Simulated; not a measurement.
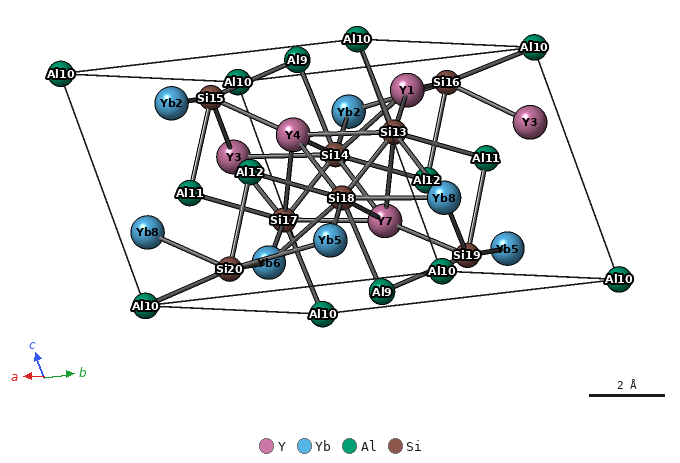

**Figure 1.** The input geometry (ball-and-stick view of the cell of the calculation, seen at an oblique angle; atoms are numbered from 1 in the order of the input).

# Run report: YbYAlSi₂, single-point calculation (part 1 of 2)

- system: YbYAlSi₂ (20 atoms in the cell)
- method: DFT PBE, scalar-relativistic, plane waves, PAW, spin-polarised

The structure derives from an entry of the Crystallography Open Database. It belongs to a series of runs on one base structure; here: search for the state of the open shells. Figures and captions count atoms from 1; the log counts them from 0 in places.

### Input file
```yaml
crystal:
  lattice:
    - [0.0, 6.8401115515, -4.325857984]
    - [0.0, -6.8401115515, -4.325857984]
    - [-6.8401115515, 0.0, 4.325857984]
  atoms:
    - { symbol: "Y", position: [0.4985884872, 0.821592288, 0.8243315558] }
    - { symbol: Yb, position: [-0.0006227174, 0.325554324, 0.8238250993], spin: 1.0 }
    - { symbol: "Y", position: [0.1706582311, -0.0038438907, 0.6712705054] }
    - { symbol: "Y", position: [0.6750051992, 0.4990829335, 0.6737194741] }
    - { symbol: Yb, position: [0.0019560133, 0.6789681773, 0.1804411544], spin: 1.0 }
    - { symbol: Yb, position: [0.5026039444, 0.172286494, 0.1783263904], spin: -1.0 }
    - { symbol: "Y", position: [0.3153938698, 0.4918354116, 0.3172707157] }
    - { symbol: Yb, position: [0.8234759953, -0.00342663, 0.3230307184], spin: -1.0 }
    - { symbol: Al, position: [0.5062040464, 0.5060944934, 1.0019275227] }
    - { symbol: Al, position: [0.9969096328, 1.0008510257, 0.9995176855] }
    - { symbol: Al, position: [0.5044975495, 0.0002719562, 0.5034663407] }
    - { symbol: Al, position: [0.0033262161, 0.500138177, 0.5013080803] }
    - { symbol: Si, position: [0.7540910829, 0.8730587286, 0.626238388] }
    - { symbol: Si, position: [0.2486364283, 0.372392333, 0.6224572331] }
    - { symbol: Si, position: [0.6234175034, 0.2483879688, 0.8734365823] }
    - { symbol: Si, position: [0.1318313697, 0.7525599234, 0.8807242538] }
    - { symbol: Si, position: [0.2515235951, 0.1308958714, 0.3766104146] }
    - { symbol: Si, position: [0.7542180799, 0.6273947157, 0.3792769096] }
    - { symbol: Si, position: [0.375205729, 0.7513773592, 0.1272345765] }
    - { symbol: Si, position: [0.8752797976, 0.2480930478, 0.1254301648] }
basis:
  ecutwfc: 420
kpoints:
  mp_grid: { grid: [1, 1, 1], shift: [0.0, 0.0, 0.0] }
hamiltonian:
  xc: pbe
scf:
  occupations: { method: gaussian, width: 0.05 }
output:
  forces: true
  stress: true
  eigenvalues: true
  populations: true
  hubbard: { sites: [{ species: Yb, l: f }] }
magnetization:
  spin_polarized: true
```

Machine: 8 threads of Arm Neoverse V2, 24 GiB of memory available, shared host.

Run as:
```bash
dft run input.yaml --threads 8 --pin off --max-ram 14336MiB --backend cpu --events-out ev --progress --plain --runs-dir out
```

### Log
```
Warning: where an SCF of this run starts from atoms to list the orders of its open shells, Yb (sites 1, 4, from 0) starts with 0.44 μB on its 4f shell and 0.44 μB on its 5d shell, in the place of the 1.00 μB that the deck gives it: its open shells can hold no more by Hund's first rule. To start from spheres of the given moment, type scf.initial_density.shell_occupations: []
Warning: where an SCF of this run starts from atoms to list the orders of its open shells, Yb (sites 5, 7, from 0) starts with -0.44 μB on its 4f shell and -0.44 μB on its 5d shell, in the place of the -1.00 μB that the deck gives it: its open shells can hold no more by Hund's first rule. To start from spheres of the given moment, type scf.initial_density.shell_occupations: []
Yb: projections on atomic orbitals take those of the free atom [Kr 4d10] 4f14 5s2 5p6 5d0 6s2, of charge +0.00 (hamiltonian.pseudopotentials.projection_atoms); the dataset's partial waves leave at most 1.5e-4 of an orbital's norm unspanned inside its sphere
Engine: dft, aarch64-unknown-linux-gnu
Pseudopotentials: kind: paw
Pseudopotential: Y, paw, valence charge 11, recommended cutoff 420 eV (normal), Y.paw
Pseudopotential: Yb, paw, valence charge 24, recommended cutoff 420 eV (normal), Yb.paw
Pseudopotential: Al, paw, valence charge 3, recommended cutoff 420 eV (normal), Al.paw
Pseudopotential: Si, paw, valence charge 4, recommended cutoff 420 eV (normal), Si.paw
Functional definition: PBE
  parameter kappa = 0.804
  parameter beta = 0.06672455060314922
  exchange = pbe_x(kappa = kappa, mu = beta*pi^2/3)
  correlation = pbe_c(beta = beta)
Crystal: 20 atoms, lattice volume = 404.789 Å³
Basis set: ecut = 420 eV, 7963 PW (Γ), exchange–correlation on 120×120×120 points (8 copies of the dense FFT grid, shifted against one another)
Bands: 114, of which v1, the nominal top of the filled ones, is band 92 counted from 1 (91 counted from 0)
Symmetry: 1 space group operations
Space group: P1 (ITA 1), of the structure as read, at distance tolerance 7.4e-5 Å
Magnetic group: BNS 1.1 (UNI 1), of the structure as read, at distance tolerance 7.4e-5 Å
k-points: 1
Non-local potential: Y, projectors of the file, l = 0: 3, l = 1: 2, l = 2: 2, l = 3: 1
Non-local potential: Yb, projectors of the file, l = 0: 3, l = 1: 2, l = 2: 2, l = 3: 3
Non-local potential: Al, projectors of the file, l = 0: 2, l = 1: 2, l = 2: 1
Non-local potential: Si, projectors of the file, l = 0: 2, l = 1: 2, l = 2: 2
PAW form: soft (Blöchl's): semilocal exchange-correlation on the pseudo side does not see the compensation charge
PAW one-centre angular grid: Y, 590 points (default); XC on 64 Gauss nodes
PAW one-centre angular grid: Yb, 590 points (default); XC on 64 Gauss nodes
PAW one-centre angular grid: Al, 110 points (default); XC on 64 Gauss nodes
PAW one-centre angular grid: Si, 110 points (default); XC on 64 Gauss nodes
Initial density: superposition of atomic densities (chi_scale 0.1, normalization cell, long waves kept (reshape's long-wave potential 0.05 eV rms))
Starting moments: Σ|m| = 4 μB on 4 of 20 sites
Starting magnetic order: compensated ferrimagnet; no operation exchanges its spin sublattices
Initial wavefunctions: pseudopotential atomic-orbital guess
Functional: x = pbe(κ = 0.804, μ = 0.2195149727645171), c = pbe(β = 0.06672455060314922)
SCF iter   1: F=—  HF=-77825.491639 eV  |F-HF|=—  |Δ(HF+E_count)|=         —  Δρ=3.81e-2 (↑3.80e-2 ↓3.81e-2)  dr2=3.52e1  dr2_m=9.02e-1  M=-0.000 μB ∫|m|=0.787 μB  β_m=0.30  ethr=3.10e-3  ⟨swp⟩=9.0  Hψ=1158  notcnv=0
Mixer restart at iter 1: flushing history
preconditioner: auto → Resta (q_TF=auto, 2.392 Å⁻¹)  ε∞=6.3  [insulator: Δε(μ)=0.333 eV  Ē_g=10.347 eV  σ=0.050 eV  W_gap=1.00  n_scr=86 (ndim 8)  ℏωp=23.9 eV  f_vac=0.000  D(μ)=0.00/eV (n_scr^D=0)  ε∞_Penn≈6.3]
spin=Collinear: Resta preconditioning applied to the charge; magnetization (m = ρ↑ − ρ↓) channel mixes plain (no charge-response kernel on spin).
SCF iter   2: F=—  HF=-77827.896937 eV  |F-HF|=—  |Δ(HF+E_count)|=    2.41e0  Δρ=1.80e-2 (↑1.80e-2 ↓1.80e-2)  dr2=6.60e0  dr2_m=6.76e-1  M=-0.002 μB ∫|m|=0.589 μB  β_m=0.34  ethr=3.10e-3  ⟨swp⟩=6.0  Hψ=565  notcnv=0  defer=32
SCF iter   3: F=—  HF=-77826.056761 eV  |F-HF|=—  |Δ(HF+E_count)|=    1.84e0  Δρ=1.46e-2 (↑1.45e-2 ↓1.46e-2)  dr2=3.46e0  dr2_m=3.35e-1  M=-0.004 μB ∫|m|=0.483 μB  β_m=0.41  ethr=3.10e-3  ⟨swp⟩=4.0  Hψ=366  notcnv=0  defer=25
SCF iter   4: F=—  HF=-77825.314915 eV  |F-HF|=—  |Δ(HF+E_count)|=   7.42e-1  Δρ=4.82e-3 (↑4.82e-3 ↓4.71e-3)  dr2=3.59e-1  dr2_m=3.99e-2  M=-0.001 μB ∫|m|=0.259 μB  β_m=0.65  ethr=1.88e-3  ⟨swp⟩=4.0  Hψ=382  notcnv=0  defer=25
SCF iter   5: F=—  HF=-77825.361679 eV  |F-HF|=—  |Δ(HF+E_count)|=   4.68e-2  Δρ=3.57e-3 (↑3.35e-3 ↓3.57e-3)  dr2=1.77e-1  dr2_m=8.53e-3  M=0.005 μB ∫|m|=0.130 μB  β_m=0.62  ethr=1.95e-4  ⟨swp⟩=5.0  Hψ=487  notcnv=0  defer=24
SCF iter   6: F=—  HF=-77825.393662 eV  |F-HF|=—  |Δ(HF+E_count)|=   3.20e-2  Δρ=2.55e-3 (↑2.50e-3 ↓2.55e-3)  dr2=7.48e-2  dr2_m=1.92e-3  M=0.006 μB ∫|m|=0.102 μB  β_m=0.63  ethr=9.64e-5  ⟨swp⟩=3.0  Hψ=464  notcnv=0  defer=24
SCF iter   7: F=—  HF=-77825.430799 eV  |F-HF|=—  |Δ(HF+E_count)|=   3.71e-2  Δρ=1.82e-3 (↑1.81e-3 ↓1.82e-3)  dr2=4.91e-2  dr2_m=2.98e-4  M=0.007 μB ∫|m|=0.084 μB  β_m=0.58  ethr=4.06e-5  ⟨swp⟩=3.0  Hψ=504  notcnv=0  defer=24
SCF iter   8: F=—  HF=-77825.447783 eV  |F-HF|=—  |Δ(HF+E_count)|=   1.70e-2  Δρ=6.34e-4 (↑6.03e-4 ↓6.34e-4)  dr2=7.42e-3  dr2_m=7.49e-5  M=0.007 μB ∫|m|=0.076 μB  β_m=0.66  ethr=2.67e-5  ⟨swp⟩=3.0  Hψ=484  notcnv=0  defer=24
SCF iter   9: F=—  HF=-77825.457259 eV  |F-HF|=—  |Δ(HF+E_count)|=   9.48e-3  Δρ=2.29e-4 (↑2.29e-4 ↓2.21e-4)  dr2=1.33e-3  dr2_m=8.77e-6  M=0.006 μB ∫|m|=0.072 μB  β_m=0.77  ethr=4.03e-6  ⟨swp⟩=2.5  Hψ=418  notcnv=0  defer=24
SCF iter  10: F=—  HF=-77825.459873 eV  |F-HF|=—  |Δ(HF+E_count)|=   2.61e-3  Δρ=1.67e-4 (↑1.52e-4 ↓1.67e-4)  dr2=5.21e-4  dr2_m=1.15e-6  M=0.005 μB ∫|m|=0.068 μB  β_m=0.65  ethr=7.21e-7  ⟨swp⟩=3.0  Hψ=583  notcnv=0  defer=24
SCF iter  11: F=—  HF=-77825.460486 eV  |F-HF|=—  |Δ(HF+E_count)|=   6.13e-4  Δρ=9.18e-5 (↑9.18e-5 ↓9.04e-5)  dr2=1.14e-4  dr2_m=4.11e-7  M=0.005 μB ∫|m|=0.066 μB  β_m=0.51  ethr=2.83e-7  ⟨swp⟩=3.0  Hψ=464  notcnv=0  defer=24
SCF iter  12: F=—  HF=-77825.460454 eV  |F-HF|=—  |Δ(HF+E_count)|=   3.14e-5  Δρ=4.31e-5 (↑4.22e-5 ↓4.31e-5)  dr2=3.19e-5  dr2_m=5.32e-7  M=0.004 μB ∫|m|=0.065 μB  β_m=0.75  ethr=6.19e-8  ⟨swp⟩=2.0  Hψ=412  notcnv=0  defer=24
SCF iter  13: F=—  HF=-77825.460531 eV  |F-HF|=—  |Δ(HF+E_count)|=   7.67e-5  Δρ=1.73e-5 (↑1.73e-5 ↓1.43e-5)  dr2=4.73e-6  dr2_m=3.73e-7  M=0.004 μB ∫|m|=0.062 μB  β_m=0.81  ethr=1.73e-8  ⟨swp⟩=3.0  Hψ=634  notcnv=0  defer=24
SCF iter  14: F=—  HF=-77825.460533 eV  |F-HF|=—  |Δ(HF+E_count)|=   1.42e-6  Δρ=1.01e-5 (↑8.32e-6 ↓1.01e-5)  dr2=1.08e-6  dr2_m=1.76e-7  M=0.004 μB ∫|m|=0.060 μB  β_m=0.75  ethr=2.57e-9  ⟨swp⟩=2.5  Hψ=413  notcnv=0  defer=24
SCF iter  15: F=—  HF=-77825.460532 eV  |F-HF|=—  |Δ(HF+E_count)|=   2.07e-7  Δρ=8.74e-6 (↑6.20e-6 ↓8.74e-6)  dr2=4.45e-7  dr2_m=1.21e-7  M=0.004 μB ∫|m|=0.059 μB  β_m=0.85  ethr=5.87e-10  ⟨swp⟩=3.0  Hψ=426  notcnv=0  defer=24
SCF iter  16: F=—  HF=-77825.460533 eV  |F-HF|=—  |Δ(HF+E_count)|=   9.77e-7  Δρ=7.59e-6 (↑7.59e-6 ↓5.01e-6)  dr2=3.61e-7  dr2_m=8.18e-8  M=0.003 μB ∫|m|=0.058 μB  β_m=0.74  ethr=2.42e-10  ⟨swp⟩=3.0  Hψ=472  notcnv=0  defer=24
SCF iter  17: F=—  HF=-77825.460534 eV  |F-HF|=—  |Δ(HF+E_count)|=   1.87e-7  Δρ=5.58e-6 (↑4.57e-6 ↓5.58e-6)  dr2=2.06e-7  dr2_m=6.11e-8  M=0.003 μB ∫|m|=0.057 μB  β_m=0.74  ethr=1.96e-10  ⟨swp⟩=3.0  Hψ=426  notcnv=0  defer=24
SCF iter  18: F=—  HF=-77825.460534 eV  |F-HF|=—  |Δ(HF+E_count)|=   4.06e-7  Δρ=4.13e-6 (↑3.58e-6 ↓4.13e-6)  dr2=1.06e-7  dr2_m=4.08e-8  M=0.003 μB ∫|m|=0.056 μB  β_m=0.71  ethr=1.12e-10  ⟨swp⟩=3.0  Hψ=454  notcnv=0  defer=24
SCF iter  19: F=—  HF=-77825.460534 eV  |F-HF|=—  |Δ(HF+E_count)|=   3.06e-7  Δρ=3.47e-6 (↑3.47e-6 ↓2.64e-6)  dr2=5.89e-8  dr2_m=2.49e-8  M=0.003 μB ∫|m|=0.054 μB  β_m=0.71  ethr=5.76e-11  ⟨swp⟩=3.0  Hψ=466  notcnv=0  defer=24
SCF iter  20: F=—  HF=-77825.460535 eV  |F-HF|=—  |Δ(HF+E_count)|=   2.12e-7  Δρ=3.20e-6 (↑3.20e-6 ↓3.13e-6)  dr2=1.09e-7  dr2_m=1.81e-8  M=0.003 μB ∫|m|=0.052 μB  β_m=0.59  ethr=3.20e-11  ⟨swp⟩=3.0  Hψ=476  notcnv=0  defer=24
SCF iter  21: F=—  HF=-77825.460535 eV  |F-HF|=—  |Δ(HF+E_count)|=   2.25e-7  Δρ=2.33e-6 (↑2.02e-6 ↓2.33e-6)  dr2=1.56e-8  dr2_m=1.44e-8  M=0.002 μB ∫|m|=0.050 μB  β_m=0.79  ethr=3.20e-11  ⟨swp⟩=3.0  Hψ=516  notcnv=0  defer=24
SCF iter  22: F=—  HF=-77825.460535 eV  |F-HF|=—  |Δ(HF+E_count)|=   1.02e-7  Δρ=2.65e-6 (↑2.65e-6 ↓2.11e-6)  dr2=3.07e-8  dr2_m=1.42e-8  M=0.002 μB ∫|m|=0.048 μB  β_m=0.85  ethr=8.45e-12  ⟨swp⟩=3.5  Hψ=624  notcnv=0  defer=24
SCF iter  23: F=—  HF=-77825.460535 eV  |F-HF|=—  |Δ(HF+E_count)|=   1.50e-7  Δρ=2.20e-6 (↑2.20e-6 ↓2.14e-6)  dr2=1.65e-8  dr2_m=1.50e-8  M=0.002 μB ∫|m|=0.046 μB  β_m=0.92  ethr=8.45e-12  ⟨swp⟩=3.0  Hψ=566  notcnv=0  defer=24
SCF iter  24: F=—  HF=-77825.460535 eV  |F-HF|=—  |Δ(HF+E_count)|=   1.84e-7  Δρ=2.35e-6 (↑1.49e-6 ↓2.35e-6)  dr2=1.31e-8  dr2_m=1.21e-8  M=0.002 μB ∫|m|=0.043 μB  β_m=0.96  ethr=8.45e-12  ⟨swp⟩=3.0  Hψ=549  notcnv=0  defer=24
SCF iter  25: F=—  HF=-77825.460535 eV  |F-HF|=—  |Δ(HF+E_count)|=   1.92e-7  Δρ=2.41e-6 (↑2.41e-6 ↓2.17e-6)  dr2=4.43e-8  dr2_m=9.31e-9  M=0.002 μB ∫|m|=0.040 μB  β_m=0.91  ethr=7.14e-12  ⟨swp⟩=3.0  Hψ=595  notcnv=0  defer=24
SCF iter  26: F=—  HF=-77825.460536 eV  |F-HF|=—  |Δ(HF+E_count)|=   4.76e-7  Δρ=2.14e-6 (↑2.07e-6 ↓2.14e-6)  dr2=7.72e-8  dr2_m=3.44e-9  M=0.002 μB ∫|m|=0.028 μB  β_m=0.83  ethr=7.14e-12  ⟨swp⟩=4.0  Hψ=704  notcnv=0  defer=24
SCF iter  27: F=—  HF=-77825.460536 eV  |F-HF|=—  |Δ(HF+E_count)|=   1.35e-7  Δρ=2.06e-6 (↑2.06e-6 ↓1.65e-6)  dr2=6.02e-8  dr2_m=2.51e-9  M=0.002 μB ∫|m|=0.026 μB  β_m=0.61  ethr=7.14e-12  ⟨swp⟩=4.0  Hψ=572  notcnv=0  defer=24
SCF iter  28: F=—  HF=-77825.460536 eV  |F-HF|=—  |Δ(HF+E_count)|=   6.50e-8  Δρ=9.48e-7 (↑9.01e-7 ↓9.48e-7)  dr2=4.76e-9  dr2_m=2.48e-9  M=0.001 μB ∫|m|=0.022 μB  β_m=0.81  ethr=7.14e-12  ⟨swp⟩=3.0  Hψ=603  notcnv=0  defer=24
SCF iter  29: F=—  HF=-77825.460536 eV  |F-HF|=—  |Δ(HF+E_count)|=   3.65e-8  Δρ=9.97e-7 (↑9.30e-7 ↓9.97e-7)  dr2=5.98e-9  dr2_m=2.41e-9  M=0.001 μB ∫|m|=0.020 μB  β_m=0.76  ethr=2.58e-12  ⟨swp⟩=3.0  Hψ=568  notcnv=0  defer=24
SCF iter  30: F=—  HF=-77825.460536 eV  |F-HF|=—  |Δ(HF+E_count)|=   3.89e-8  Δρ=2.77e-6 (↑2.77e-6 ↓2.61e-6)  dr2=1.16e-7  dr2_m=2.25e-9  M=0.001 μB ∫|m|=0.018 μB  β_m=0.88  ethr=2.58e-12  ⟨swp⟩=3.0  Hψ=571  notcnv=0  defer=24
SCF iter  31: F=—  HF=-77825.460536 eV  |F-HF|=—  |Δ(HF+E_count)|=   2.32e-8  Δρ=9.18e-7 (↑9.18e-7 ↓8.26e-7)  dr2=2.78e-9  dr2_m=2.20e-9  M=0.001 μB ∫|m|=0.017 μB  β_m=0.94  ethr=2.58e-12  ⟨swp⟩=3.0  Hψ=534  notcnv=0  defer=24
SCF iter  32: F=—  HF=-77825.460536 eV  |F-HF|=—  |Δ(HF+E_count)|=   5.63e-8  Δρ=1.12e-6 (↑1.12e-6 ↓9.86e-7)  dr2=9.71e-9  dr2_m=1.99e-9  M=0.001 μB ∫|m|=0.014 μB  β_m=0.85  ethr=1.51e-12  ⟨swp⟩=4.0  Hψ=704  notcnv=0  defer=24  recentre
SCF iter  33: F=—  HF=-77825.460536 eV  |F-HF|=—  |Δ(HF+E_count)|=   6.32e-8  Δρ=9.99e-7 (↑8.96e-7 ↓9.99e-7)  dr2=7.81e-9  dr2_m=1.49e-9  M=0.001 μB ∫|m|=0.011 μB  ethr=1.51e-12  ⟨swp⟩=13.5  Hψ=1654  notcnv=0
Mixer restart at iter 33: flushing history
iteration 33: the SCF's residuals had fallen too slowly under its mixing. It goes on by minimising its free energy, and can end on another state than longer mixing would; under `scf.algorithm: density_mixing` no SCF does so, but by `scf.convergence.dm_fallback`
SCF iter  34: F=—  HF=-77825.460536 eV  |F-HF|=—  |Δ(HF+E_count)|=   3.56e-8  Δρ=1.08e-6 (↑1.08e-6 ↓1.05e-6)  dr2=1.19e-8  dr2_m=9.51e-10  M=0.001 μB ∫|m|=0.010 μB  ethr=1.51e-12  ⟨swp⟩=3.0  Hψ=1370  notcnv=0
SCF iter  35: F=—  HF=-77825.460536 eV  |F-HF|=—  |Δ(HF+E_count)|=   9.60e-9  Δρ=4.99e-7 (↑4.99e-7 ↓4.54e-7)  dr2=8.35e-10  dr2_m=8.03e-10  M=0.001 μB ∫|m|=0.010 μB  ethr=1.51e-12  ⟨swp⟩=2.0  Hψ=817  notcnv=0
SCF iter  36: F=-77825.460536 eV  HF=-77825.460536 eV  |F-HF|=3.90e-9  |Δ(HF+E_count)|=   6.81e-8  Δρ=4.90e-7 (↑4.90e-7 ↓4.79e-7)  dr2=4.47e-9  dr2_m=1.76e-10  M=0.000 μB ∫|m|=0.005 μB  ethr=1.00e-12  ⟨swp⟩=2.0  Hψ=945  notcnv=0
SCF iter  37: F=-77825.460536 eV  HF=-77825.460536 eV  |F-HF|=3.90e-9  |Δ(HF+E_count)|=    0.00e0  Δρ=4.90e-7 (↑4.90e-7 ↓4.79e-7)  dr2=4.47e-9  dr2_m=1.76e-10  M=0.000 μB ∫|m|=0.005 μB  ethr=1.00e-12  ⟨swp⟩=7.0  Hψ=1225  notcnv=0
SCF 1 converged in 37 iterations: F = -77825.460536 eV  dr2 = 4.47e-9
  greatest PAW one-centre occupation: 0.997 electrons in one spin orbital (limit 2), on the Yb atom at site 1 (counted from 0), in its partial waves of l = 0
```

The PBE single point behind this (20 atoms in its input) needed 29 s on 8 threads of Arm Neoverse V2. The machine was shared, so the time is rough. The program was a development build.
